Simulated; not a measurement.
# Geometry relaxation, with input and output: TaN (part 1 of 2)

- system: TaN (P6₃mc, 4 atoms in the cell)
- method: DFT LDA, scalar-relativistic, plane waves, PAW, no spin polarisation

The structure derives from an entry of the Crystallography Open Database. Figures and captions count atoms from 1; the log counts them from 0 in places.

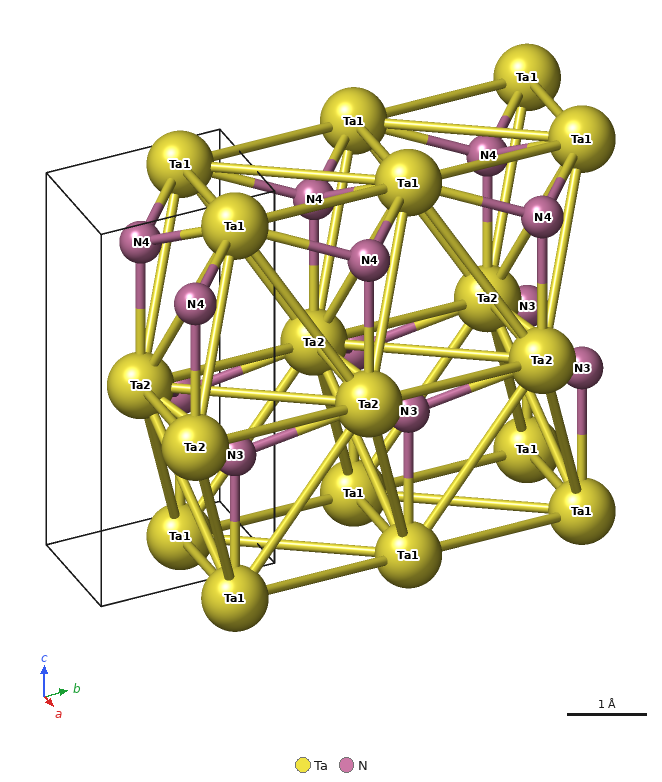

*The starting structure (ball-and-stick view of the cell of the calculation, repeated 2 × 3 × 1, seen slightly off an axis; atoms are numbered from 1 in the order of the input).*

Input file:
```yaml
crystal:
  lattice:
    - [3.0500010905, 0.0, 0.0]
    - [-1.5250005453, 2.641378426, 0.0]
    - [0.0, 0.0, 4.94]
  atoms:
    - { symbol: Ta, position: [0.3333333333, 0.6666666667, 0.0] }
    - { symbol: Ta, position: [0.6666666667, 0.3333333333, 0.5] }
    - { symbol: "N", position: [0.3333333333, 0.6666666667, 0.385] }
    - { symbol: "N", position: [0.6666666667, 0.3333333333, 0.885] }
basis:
  ecutwfc: 520.0
kpoints:
  mp_grid: { grid: [9, 9, 4] }
hamiltonian:
  xc: lda
scf:
  occupations: { method: gaussian, width: 0.1 }
output:
  forces: true
  stress: true
  eigenvalues: true
relax:
  adjacent_minimum: "off"
  f_tol: 0.05
  max_steps: 80
  cell: { stress_tol: 0.5 }
```

Hardware: 4 threads of Intel Xeon (Granite Rapids), 32 GiB of memory available, shared host.

Launched with:
```bash
dft run input.yaml --threads 4 --pin off --max-ram 8192MiB --backend cpu --events-out ev --progress --plain --runs-dir out
```

Log:
```
Engine: dft, x86_64-unknown-linux-gnu
Pseudopotentials: kind: paw
Pseudopotential: Ta, paw, valence charge 13, recommended cutoff 420 eV (normal), Ta.paw
Pseudopotential: N, paw, valence charge 5, recommended cutoff 420 eV (normal), N.paw
Functional definition: SPW92
  exchange = slater_x
  correlation = pw_c
Crystal: 4 atoms, lattice volume = 39.798 Å³
Basis set: ecut = 520 eV, 1087 PW (Γ)
Bands: 22, of which v1, the nominal top of the filled ones, is band 18 counted from 1 (17 counted from 0)
Symmetry: 12 space group operations
Space group: P63mc (ITA 186), of the structure as read, at distance tolerance 3.4e-5 Å
k-points: 36 of 324 (time reversal used)
Non-local potential: Ta, projectors of the file, l = 0: 3, l = 1: 2, l = 2: 2, l = 3: 1
Non-local potential: N, projectors of the file, l = 0: 2, l = 1: 2, l = 2: 1
PAW form: soft (Blöchl's): semilocal exchange-correlation on the pseudo side does not see the compensation charge
PAW frozen core: Ta, regenerated for the run's functional, and the local potential with it (the file was generated under x = pbe(κ = 0.804, μ = 0.2195149727645171), c = pbe(β = 0.06672455060314922))
PAW frozen core: N, regenerated for the run's functional, and the local potential with it (the file was generated under x = pbe(κ = 0.804, μ = 0.2195149727645171), c = pbe(β = 0.06672455060314922))
PAW one-centre angular grid: Ta, 590 points (default); XC on 64 Gauss nodes
PAW one-centre angular grid: N, 110 points (default); XC on 64 Gauss nodes
Initial density: superposition of atomic densities (neutral atoms: chi_scale 0, normalization atom), corrected by the library's trained network
Initial wavefunctions: pseudopotential atomic-orbital guess
Functional: x = slater, c = lda
SCF iter   1: F=—  HF=-20112.431091 eV  |F-HF|=—  |Δ(HF+E_count)|=         —  Δρ=3.32e-2  dr2=4.29e-1  ethr=1.77e-3  ⟨swp⟩=5.3  Hψ=3679  notcnv=0
preconditioner: auto → none  [insulator: Δε(μ)=0.096 eV  Ē_g=10.047 eV  σ=0.100 eV  W_gap=0.50  n_scr=10 (ndim 8)  ℏωp=26.3 eV  f_vac=0.000  D(μ)=1.50/eV (n_scr^D=10)  ε∞_Penn≈7.9]
SCF iter   2: F=—  HF=-20112.317190 eV  |F-HF|=—  |Δ(HF+E_count)|=   1.14e-1  Δρ=6.53e-3  dr2=7.00e-3  ethr=1.19e-3  ⟨swp⟩=2.1  Hψ=1420  notcnv=0  defer=4
SCF iter   3: F=—  HF=-20112.315173 eV  |F-HF|=—  |Δ(HF+E_count)|=   2.02e-3  Δρ=2.62e-3  dr2=9.48e-4  ethr=1.95e-5  ⟨swp⟩=2.0  Hψ=933  notcnv=0  defer=4
SCF iter   4: F=—  HF=-20112.315006 eV  |F-HF|=—  |Δ(HF+E_count)|=   1.66e-4  Δρ=1.32e-4  dr2=3.02e-6  ethr=2.63e-6  ⟨swp⟩=2.2  Hψ=1140  notcnv=0  defer=4
SCF iter   5: F=—  HF=-20112.315008 eV  |F-HF|=—  |Δ(HF+E_count)|=   1.17e-6  Δρ=2.79e-5  dr2=9.24e-8  ethr=8.39e-9  ⟨swp⟩=2.0  Hψ=1368  notcnv=0  defer=4
SCF iter   6: F=-20112.315008 eV  HF=-20112.315008 eV  |F-HF|=1.70e-9  |Δ(HF+E_count)|=  5.82e-11  Δρ=4.34e-6  dr2=2.71e-9  ethr=2.57e-10  ⟨swp⟩=2.8  Hψ=3049  notcnv=0
SCF 1 converged in 6 iterations: F = -20112.315008 eV  dr2 = 2.71e-9
  greatest PAW one-centre occupation: 1.000 electrons in one spin orbital (limit 2), on the Ta atom at site 1 (counted from 0), in its partial waves of l = 0
relax step   1: F+E_penalty+E_count = -20112.31500767 eV  Δ(F+E_penalty+E_count) = +0.000e0 eV  max|allowed force component| = 2.370e0 eV/Å  Δτ_max = 0.0000 Å  P = +118.211 GPa  Ω = 39.798 Å³  (6 SCF iters, dr2 threshold 1.00e-7 eV, accepted)
Crystal: 4 atoms, lattice volume = 45.718 Å³
Basis set: ecut = 520 eV, 1237 PW (Γ)
Initial density: handed on by an earlier stage of this run
Initial wavefunctions: those handed on with the density
iter 1 solved again at ethr=1.61e-3 eV; its pass at ethr=3.10e-3 eV (dr2=5.80e-1 eV) is discarded
SCF iter   1: F=—  HF=-20115.404004 eV  |F-HF|=—  |Δ(HF+E_count)|=         —  Δρ=3.59e-2  dr2=5.78e-1  ethr=1.61e-3  ⟨swp⟩=1.0  Hψ=5283  notcnv=0
preconditioner: auto → Kerker (q_TF=auto, 2.622 Å⁻¹)  [metal: Δε(μ)=0.062 eV  Ē_g=9.219 eV  σ=0.100 eV  W_gap=0.33  n_scr=22 (ndim 8)  ℏωp=24.6 eV  f_vac=0.000  D(μ)=0.80/eV (n_scr^D=2)]
SCF iter   2: F=—  HF=-20115.258125 eV  |F-HF|=—  |Δ(HF+E_count)|=   1.46e-1  Δρ=9.67e-3  dr2=5.05e-2  ethr=1.61e-3  ⟨swp⟩=2.0  Hψ=1272  notcnv=0
SCF iter   3: F=—  HF=-20115.245386 eV  |F-HF|=—  |Δ(HF+E_count)|=   1.27e-2  Δρ=4.58e-3  dr2=1.20e-2  ethr=1.40e-4  ⟨swp⟩=1.3  Hψ=1154  notcnv=0
SCF iter   4: F=—  HF=-20115.241106 eV  |F-HF|=—  |Δ(HF+E_count)|=   4.28e-3  Δρ=7.76e-4  dr2=2.52e-4  ethr=3.33e-5  ⟨swp⟩=2.8  Hψ=1329  notcnv=0
SCF iter   5: F=—  HF=-20115.241079 eV  |F-HF|=—  |Δ(HF+E_count)|=   2.73e-5  Δρ=1.27e-4  dr2=5.98e-6  ethr=7.01e-7  ⟨swp⟩=2.3  Hψ=1132  notcnv=0
SCF iter   6: F=—  HF=-20115.241079 eV  |F-HF|=—  |Δ(HF+E_count)|=   9.67e-9  Δρ=3.27e-5  dr2=4.73e-7  ethr=1.11e-9  ⟨swp⟩=7.1  Hψ=3927  notcnv=0
SCF iter   7: F=-20115.241078 eV  HF=-20115.241079 eV  |F-HF|=3.74e-9  |Δ(HF+E_count)|=   4.37e-8  Δρ=6.06e-6  dr2=1.48e-8  ethr=1.11e-9  ⟨swp⟩=4.0  Hψ=2578  notcnv=0
SCF 2 converged in 7 iterations: F = -20115.241078 eV  dr2 = 1.48e-8
  greatest PAW one-centre occupation: 1.000 electrons in one spin orbital (limit 2), on the Ta atom at site 0 (counted from 0), in its partial waves of l = 0
relax step   2: F+E_penalty+E_count = -20115.24107850 eV  Δ(F+E_penalty+E_count) = -2.926e0 eV  max|allowed force component| = 1.540e0 eV/Å  Δτ_max = 0.0178 Å  P = +40.702 GPa  Ω = 45.718 Å³  energy of the carried Pulay correction = -4.726e-4 eV  (7 SCF iters, dr2 threshold 4.00e-7 eV, accepted)
Crystal: 4 atoms, lattice volume = 49.091 Å³
Basis set: ecut = 520 eV, 1293 PW (Γ)
iter 1 solved again at ethr=3.91e-4 eV; its pass at ethr=3.10e-3 eV (dr2=1.41e-1 eV) is discarded
SCF iter   1: F=—  HF=-20116.096174 eV  |F-HF|=—  |Δ(HF+E_count)|=         —  Δρ=1.77e-2  dr2=1.42e-1  ethr=3.91e-4  ⟨swp⟩=1.0  Hψ=4862  notcnv=0
preconditioner: auto → Kerker (q_TF=auto, 2.591 Å⁻¹)  [metal: Δε(μ)=0.093 eV  Ē_g=8.888 eV  σ=0.100 eV  W_gap=0.49  n_scr=22 (ndim 8)  ℏωp=23.7 eV  f_vac=0.000  D(μ)=1.37/eV (n_scr^D=2)]
SCF iter   2: F=—  HF=-20116.061203 eV  |F-HF|=—  |Δ(HF+E_count)|=   3.50e-2  Δρ=6.32e-3  dr2=1.86e-2  ethr=3.91e-4  ⟨swp⟩=2.0  Hψ=1254  notcnv=0
SCF iter   3: F=—  HF=-20116.056006 eV  |F-HF|=—  |Δ(HF+E_count)|=   5.20e-3  Δρ=2.69e-3  dr2=3.97e-3  ethr=5.16e-5  ⟨swp⟩=2.3  Hψ=1026  notcnv=0
SCF iter   4: F=—  HF=-20116.054588 eV  |F-HF|=—  |Δ(HF+E_count)|=   1.42e-3  Δρ=4.52e-4  dr2=8.89e-5  ethr=1.10e-5  ⟨swp⟩=2.1  Hψ=1135  notcnv=0
SCF iter   5: F=—  HF=-20116.054578 eV  |F-HF|=—  |Δ(HF+E_count)|=   1.06e-5  Δρ=7.31e-5  dr2=2.44e-6  ethr=2.47e-7  ⟨swp⟩=2.6  Hψ=1269  notcnv=0
SCF iter   6: F=-20116.054578 eV  HF=-20116.054578 eV  |F-HF|=3.65e-8  |Δ(HF+E_count)|=   2.76e-8  Δρ=1.72e-5  dr2=1.54e-7  ethr=1.11e-9  ⟨swp⟩=6.3  Hψ=3558  notcnv=0
SCF 3 converged in 6 iterations: F = -20116.054578 eV  dr2 = 1.54e-7
relax step   3: F+E_penalty+E_count = -20116.05457761 eV  Δ(F+E_penalty+E_count) = -8.135e-1 eV  max|allowed force component| = 1.208e0 eV/Å  Δτ_max = 0.0351 Å  P = +13.169 GPa  Ω = 49.091 Å³  energy of the carried Pulay correction = -7.139e-4 eV  (6 SCF iters, dr2 threshold 4.00e-7 eV, accepted)
Crystal: 4 atoms, lattice volume = 50.859 Å³
Basis set: ecut = 520 eV, 1323 PW (Γ)
iter 1 solved again at ethr=1.83e-4 eV; its pass at ethr=3.10e-3 eV (dr2=6.57e-2 eV) is discarded
SCF iter   1: F=—  HF=-20116.452711 eV  |F-HF|=—  |Δ(HF+E_count)|=         —  Δρ=1.25e-2  dr2=6.55e-2  ethr=1.83e-4  ⟨swp⟩=1.0  Hψ=5118  notcnv=0
preconditioner: auto → Kerker (q_TF=auto, 2.576 Å⁻¹)  [metal: Δε(μ)=0.064 eV  Ē_g=8.692 eV  σ=0.100 eV  W_gap=0.33  n_scr=22 (ndim 8)  ℏωp=23.3 eV  f_vac=0.000  D(μ)=1.55/eV (n_scr^D=10)]
SCF iter   2: F=—  HF=-20116.437214 eV  |F-HF|=—  |Δ(HF+E_count)|=   1.55e-2  Δρ=5.68e-3  dr2=1.33e-2  ethr=1.82e-4  ⟨swp⟩=2.1  Hψ=1022  notcnv=0
SCF iter   3: F=—  HF=-20116.433258 eV  |F-HF|=—  |Δ(HF+E_count)|=   3.96e-3  Δρ=1.97e-3  dr2=2.19e-3  ethr=3.68e-5  ⟨swp⟩=2.9  Hψ=1312  notcnv=0
SCF iter   4: F=—  HF=-20116.432537 eV  |F-HF|=—  |Δ(HF+E_count)|=   7.21e-4  Δρ=4.05e-4  dr2=7.04e-5  ethr=6.08e-6  ⟨swp⟩=2.0  Hψ=1068  notcnv=0
SCF iter   5: F=—  HF=-20116.432521 eV  |F-HF|=—  |Δ(HF+E_count)|=   1.64e-5  Δρ=6.10e-5  dr2=1.92e-6  ethr=1.96e-7  ⟨swp⟩=2.8  Hψ=1157  notcnv=0
SCF iter   6: F=-20116.432521 eV  HF=-20116.432521 eV  |F-HF|=2.29e-8  |Δ(HF+E_count)|=   1.47e-7  Δρ=1.45e-5  dr2=1.08e-7  ethr=1.11e-9  ⟨swp⟩=6.5  Hψ=3510  notcnv=0
SCF 4 converged in 6 iterations: F = -20116.432521 eV  dr2 = 1.08e-7
relax step   4: F+E_penalty+E_count = -20116.43252091 eV  Δ(F+E_penalty+E_count) = -3.779e-1 eV  max|allowed force component| = 6.510e-1 eV/Å  Δτ_max = 0.0410 Å  P = +0.585 GPa  Ω = 50.859 Å³  energy of the carried Pulay correction = -8.333e-4 eV  (6 SCF iters, dr2 threshold 4.00e-7 eV, accepted)
Crystal: 4 atoms, lattice volume = 51.365 Å³
Basis set: ecut = 520 eV, 1359 PW (Γ)
iter 1 solved again at ethr=1.38e-4 eV; its pass at ethr=3.10e-3 eV (dr2=4.98e-2 eV) is discarded
SCF iter   1: F=—  HF=-20116.618355 eV  |F-HF|=—  |Δ(HF+E_count)|=         —  Δρ=1.09e-2  dr2=4.98e-2  ethr=1.38e-4  ⟨swp⟩=1.0  Hψ=5228  notcnv=0
preconditioner: auto → Kerker (q_TF=auto, 2.571 Å⁻¹)  [metal: Δε(μ)=0.066 eV  Ē_g=8.573 eV  σ=0.100 eV  W_gap=0.34  n_scr=22 (ndim 8)  ℏωp=23.2 eV  f_vac=0.000  D(μ)=0.93/eV (n_scr^D=2)]
SCF iter   2: F=—  HF=-20116.607243 eV  |F-HF|=—  |Δ(HF+E_count)|=   1.11e-2  Δρ=5.43e-3  dr2=1.20e-2  ethr=1.38e-4  ⟨swp⟩=2.0  Hψ=960  notcnv=0
SCF iter   3: F=—  HF=-20116.603729 eV  |F-HF|=—  |Δ(HF+E_count)|=   3.51e-3  Δρ=1.84e-3  dr2=2.12e-3  ethr=3.33e-5  ⟨swp⟩=2.8  Hψ=1247  notcnv=0
SCF iter   4: F=—  HF=-20116.603071 eV  |F-HF|=—  |Δ(HF+E_count)|=   6.58e-4  Δρ=4.17e-4  dr2=7.07e-5  ethr=5.88e-6  ⟨swp⟩=2.0  Hψ=1089  notcnv=0
SCF iter   5: F=—  HF=-20116.603051 eV  |F-HF|=—  |Δ(HF+E_count)|=   1.94e-5  Δρ=5.79e-5  dr2=1.53e-6  ethr=1.96e-7  ⟨swp⟩=2.8  Hψ=1275  notcnv=0
SCF iter   6: F=-20116.603051 eV  HF=-20116.603051 eV  |F-HF|=2.64e-8  |Δ(HF+E_count)|=   1.16e-7  Δρ=1.33e-5  dr2=9.20e-8  ethr=1.11e-9  ⟨swp⟩=6.3  Hψ=3517  notcnv=0
SCF 5 converged in 6 iterations: F = -20116.603051 eV  dr2 = 9.20e-8
relax step   5: F+E_penalty+E_count = -20116.60305135 eV  Δ(F+E_penalty+E_count) = -1.705e-1 eV  max|allowed force component| = 1.033e-1 eV/Å  Δτ_max = 0.0406 Å  P = -4.836 GPa  Ω = 51.365 Å³  energy of the carried Pulay correction = -8.667e-4 eV  (6 SCF iters, dr2 threshold 4.00e-7 eV, accepted)
Crystal: 4 atoms, lattice volume = 50.887 Å³
Basis set: ecut = 520 eV, 1349 PW (Γ)
iter 1 solved again at ethr=1.15e-5 eV; its pass at ethr=3.10e-3 eV (dr2=4.13e-3 eV) is discarded
SCF iter   1: F=—  HF=-20116.636788 eV  |F-HF|=—  |Δ(HF+E_count)|=         —  Δρ=3.18e-3  dr2=3.95e-3  ethr=1.15e-5  ⟨swp⟩=2.5  Hψ=5392  notcnv=0
preconditioner: auto → Kerker (q_TF=auto, 2.575 Å⁻¹)  [metal: Δε(μ)=0.056 eV  Ē_g=8.601 eV  σ=0.100 eV  W_gap=0.30  n_scr=22 (ndim 8)  ℏωp=23.3 eV  f_vac=0.000  D(μ)=1.05/eV (n_scr^D=2)]
SCF iter   2: F=—  HF=-20116.635879 eV  |F-HF|=—  |Δ(HF+E_count)|=   9.09e-4  Δρ=1.78e-3  dr2=1.35e-3  ethr=1.10e-5  ⟨swp⟩=1.1  Hψ=802  notcnv=0
SCF iter   3: F=—  HF=-20116.635428 eV  |F-HF|=—  |Δ(HF+E_count)|=   4.51e-4  Δρ=5.55e-4  dr2=1.94e-4  ethr=3.75e-6  ⟨swp⟩=2.1  Hψ=1133  notcnv=0
SCF iter   4: F=—  HF=-20116.635385 eV  |F-HF|=—  |Δ(HF+E_count)|=   4.27e-5  Δρ=1.65e-4  dr2=1.10e-5  ethr=5.38e-7  ⟨swp⟩=2.0  Hψ=1100  notcnv=0
SCF iter   5: F=-20116.635382 eV  HF=-20116.635382 eV  |F-HF|=1.69e-7  |Δ(HF+E_count)|=   3.26e-6  Δρ=2.68e-5  dr2=3.27e-7  ethr=1.11e-9  ⟨swp⟩=4.1  Hψ=3835  notcnv=0
SCF 6 converged in 5 iterations: F = -20116.635382 eV  dr2 = 3.27e-7
relax step   6: F+E_penalty+E_count = -20116.63538193 eV  Δ(F+E_penalty+E_count) = -3.233e-2 eV  max|allowed force component| = 1.204e-1 eV/Å  Δτ_max = 0.0099 Å  P = -3.841 GPa  Ω = 50.887 Å³  energy of the carried Pulay correction = -8.352e-4 eV  (5 SCF iters, dr2 threshold 4.00e-7 eV, accepted)
Crystal: 4 atoms, lattice volume = 50.090 Å³
Basis set: ecut = 520 eV, 1337 PW (Γ)
iter 1 solved again at ethr=8.16e-6 eV; its pass at ethr=3.10e-3 eV (dr2=2.94e-3 eV) is discarded
SCF iter   1: F=—  HF=-20116.646913 eV  |F-HF|=—  |Δ(HF+E_count)|=         —  Δρ=2.34e-3  dr2=2.68e-3  ethr=8.16e-6  ⟨swp⟩=1.9  Hψ=4741  notcnv=0
preconditioner: auto → Kerker (q_TF=auto, 2.582 Å⁻¹)  [metal: Δε(μ)=0.026 eV  Ē_g=8.698 eV  σ=0.100 eV  W_gap=0.15  n_scr=22 (ndim 8)  ℏωp=23.5 eV  f_vac=0.000  D(μ)=1.13/eV (n_scr^D=2)]
SCF iter   2: F=—  HF=-20116.646281 eV  |F-HF|=—  |Δ(HF+E_count)|=   6.32e-4  Δρ=8.05e-4  dr2=4.36e-4  ethr=7.44e-6  ⟨swp⟩=2.0  Hψ=1084  notcnv=0
SCF iter   3: F=—  HF=-20116.646168 eV  |F-HF|=—  |Δ(HF+E_count)|=   1.13e-4  Δρ=4.18e-4  dr2=1.32e-4  ethr=1.21e-6  ⟨swp⟩=2.0  Hψ=967  notcnv=0
SCF iter   4: F=—  HF=-20116.646117 eV  |F-HF|=—  |Δ(HF+E_count)|=   5.17e-5  Δρ=8.37e-5  dr2=3.87e-6  ethr=3.67e-7  ⟨swp⟩=2.0  Hψ=1084  notcnv=0
SCF iter   5: F=-20116.646116 eV  HF=-20116.646116 eV  |F-HF|=2.11e-8  |Δ(HF+E_count)|=   7.01e-7  Δρ=1.48e-5  dr2=7.45e-8  ethr=1.11e-9  ⟨swp⟩=3.6  Hψ=3548  notcnv=0
SCF 7 converged in 5 iterations: F = -20116.646116 eV  dr2 = 7.45e-8
relax step   7: F+E_penalty+E_count = -20116.64611591 eV  Δ(F+E_penalty+E_count) = -1.073e-2 eV  max|allowed force component| = 5.413e-2 eV/Å  Δτ_max = 0.0010 Å  P = +0.176 GPa  Ω = 50.090 Å³  energy of the carried Pulay correction = -7.820e-4 eV  (5 SCF iters, dr2 threshold 4.00e-7 eV, accepted)
Crystal: 4 atoms, lattice volume = 50.141 Å³
iter 1 solved again at ethr=3.88e-7 eV; its pass at ethr=3.10e-3 eV (dr2=1.40e-4 eV) is discarded
SCF iter   1: F=—  HF=-20116.646164 eV  |F-HF|=—  |Δ(HF+E_count)|=         —  Δρ=7.01e-4  dr2=1.72e-4  ethr=3.88e-7  ⟨swp⟩=2.0  Hψ=4612  notcnv=0
preconditioner: auto → Kerker (q_TF=auto, 2.582 Å⁻¹)  [metal: Δε(μ)=0.035 eV  Ē_g=8.679 eV  σ=0.100 eV  W_gap=0.20  n_scr=22 (ndim 8)  ℏωp=23.5 eV  f_vac=0.000  D(μ)=1.16/eV (n_scr^D=2)]
SCF iter   2: F=—  HF=-20116.646119 eV  |F-HF|=—  |Δ(HF+E_count)|=   4.47e-5  Δρ=3.45e-4  dr2=4.21e-5  ethr=3.88e-7  ⟨swp⟩=2.0  Hψ=1052  notcnv=0
SCF iter   3: F=—  HF=-20116.646103 eV  |F-HF|=—  |Δ(HF+E_count)|=   1.59e-5  Δρ=1.04e-4  dr2=4.95e-6  ethr=1.17e-7  ⟨swp⟩=2.0  Hψ=1106  notcnv=0
SCF iter   4: F=-20116.646102 eV  HF=-20116.646102 eV  |F-HF|=5.51e-8  |Δ(HF+E_count)|=   1.50e-6  Δρ=2.56e-5  dr2=2.04e-7  ethr=1.11e-9  ⟨swp⟩=3.3  Hψ=3309  notcnv=0
SCF 8 converged in 4 iterations: F = -20116.646102 eV  dr2 = 2.04e-7
relax step   8: F+E_penalty+E_count = -20116.64610182 eV  Δ(F+E_penalty+E_count) = +1.410e-5 eV  max|allowed force component| = 6.118e-2 eV/Å  Δτ_max = 0.0015 Å  P = -0.255 GPa  Ω = 50.141 Å³  energy of the carried Pulay correction = -7.854e-4 eV  (4 SCF iters, dr2 threshold 4.00e-7 eV, rejected (line search))
Crystal: 4 atoms, lattice volume = 50.104 Å³
iter 1 solved again at ethr=1.20e-7 eV; its pass at ethr=3.10e-3 eV (dr2=4.33e-5 eV) is discarded
SCF iter   1: F=—  HF=-20116.646323 eV  |F-HF|=—  |Δ(HF+E_count)|=         —  Δρ=3.94e-4  dr2=5.12e-5  ethr=1.20e-7  ⟨swp⟩=2.0  Hψ=4616  notcnv=0
preconditioner: auto → Kerker (q_TF=auto, 2.582 Å⁻¹)  [metal: Δε(μ)=0.029 eV  Ē_g=8.688 eV  σ=0.100 eV  W_gap=0.16  n_scr=22 (ndim 8)  ℏωp=23.5 eV  f_vac=0.000  D(μ)=1.14/eV (n_scr^D=2)]
SCF iter   2: F=—  HF=-20116.646312 eV  |F-HF|=—  |Δ(HF+E_count)|=   1.10e-5  Δρ=1.90e-4  dr2=1.16e-5  ethr=1.20e-7  ⟨swp⟩=2.0  Hψ=1083  notcnv=0
SCF iter   3: F=—  HF=-20116.646305 eV  |F-HF|=—  |Δ(HF+E_count)|=   7.47e-6  Δρ=5.56e-5  dr2=1.30e-6  ethr=3.23e-8  ⟨swp⟩=2.0  Hψ=1100  notcnv=0
SCF iter   4: F=—  HF=-20116.646304 eV  |F-HF|=—  |Δ(HF+E_count)|=   2.57e-7  Δρ=1.32e-5  dr2=4.92e-8  ethr=3.61e-9  ⟨swp⟩=2.0  Hψ=1126  notcnv=0
SCF iter   5: F=-20116.646304 eV  HF=-20116.646304 eV  |F-HF|=3.09e-10  |Δ(HF+E_count)|=   7.02e-9  Δρ=1.77e-6  dr2=1.19e-9  ethr=1.11e-11  ⟨swp⟩=3.1  Hψ=3470  notcnv=0
SCF 9 converged in 5 iterations: F = -20116.646304 eV  dr2 = 1.19e-9
relax step   9: F+E_penalty+E_count = -20116.64630429 eV  Δ(F+E_penalty+E_count) = -1.884e-4 eV  max|allowed force component| = 5.817e-4 eV/Å  Δτ_max = 0.0006 Å  P = +0.020 GPa  Ω = 50.104 Å³  energy of the carried Pulay correction = -7.829e-4 eV  (5 SCF iters, accepted)
Initial wavefunctions: pseudopotential atomic-orbital guess (no wavefunctions were taken with the density)
iter 1 solved again at ethr=1.68e-7 eV; its pass at ethr=3.10e-3 eV (dr2=6.05e-5 eV) is discarded
```

Timing: the LDA cell relaxation behind this (4 atoms in its input) took 8 s of wall time on 4 threads of Intel Xeon 6975P-C (Granite Rapids). The machine was shared with other jobs. The program was a development build.
